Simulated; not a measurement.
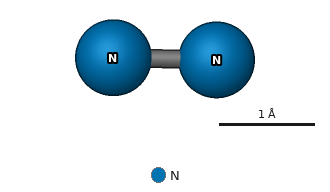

*The structure (ball-and-stick view, seen at a tilt).*

Bond lengths as drawn: N–N 1.09 Å.

## Run report: N2, single-point calculation

The run: single-point calculation of N2. Method and program: RKS PBE-D4/def2-TZVPPD.

The input adds 3 ghost centres (basis functions without nuclei or electrons, not drawn) at the places of a partner molecule, so the energy is that in the basis of the pair. The geometry: rigid move from PBE0-D4/def2-TZVP.

Log
```
Functional definition: PBE
  name "PBE"
  cite "Perdew, Burke & Ernzerhof, Phys. Rev. Lett. 77, 3865 (1996) doi:10.1103/PhysRevLett.77.3865"
  parent pbe
  parameter kappa = 0.804
  parameter beta = 0.06672455060314922
  exchange = pbe_x(kappa = kappa, mu = beta*pi^2/3)
  correlation = pbe_c(beta = beta)
1144 factors; their error is unknown
mean field evaluation 1: about -2976.4719 eV, gradient 3.1e1 eV
mean field evaluation 2: about -2976.6044 eV, gradient 2.9e1 eV
mean field evaluation 4: about -2978.3523 eV, gradient 6.4e-2 eV
mean field evaluation 8: about -2978.3483 eV, gradient 1.6e-3 eV
mean field -2978.34829750 eV, -109.4522811362 hartree, gradient 6.9e-5 eV, S^2 0.000000; 0 other end points of the search recorded, 0 dependent functions left out
reference -2978.34832598 eV, -109.4522821826 hartree; 7, 7 occupied and 206, 206 virtual orbitals, 1144 factors
Total energy: -2978.35821312 eV, -109.4526455284 hartree
```

The run was set up as follows.

Input file
```yaml
crystal:
  periodic: [false, false, false]
  atoms:
    - {symbol: N, position_ang: [-0.354601, -0.330091, -2.183609]}
    - {symbol: N, position_ang: [0.391179, 0.463822, -2.153190]}
basis:
  gaussian:
    orbitals: "def2-TZVPPD.json"
    ghost_atoms:
      - {symbol: S, position_ang: [1.043187, 1.069763, 1.937139]}
      - {symbol: C, position_ang: [-0.016019, -0.058568, 1.899273]}
      - {symbol: S, position_ang: [-1.075127, -1.186538, 1.849730]}
hamiltonian: {xc: pbe, dispersion: d4}
```

Launch command:
```bash
dft run in.yaml --threads 4 --pin off --events-out ev --progress --plain --max-ram 9574MiB
```

Summary

- outcome: converged
- total energy: −2978.3582 eV
- mean-field energy: −2978.3483 eV
- dispersion energy: −0.0099 eV
- SCF solution under orbital rotations: stable
- hardware: 4 threads of Intel Xeon, 31 GiB of memory available, shared host
- wall time: 0.55 s (CPU time 1.7 s)
- peak memory: 0.43 GiB
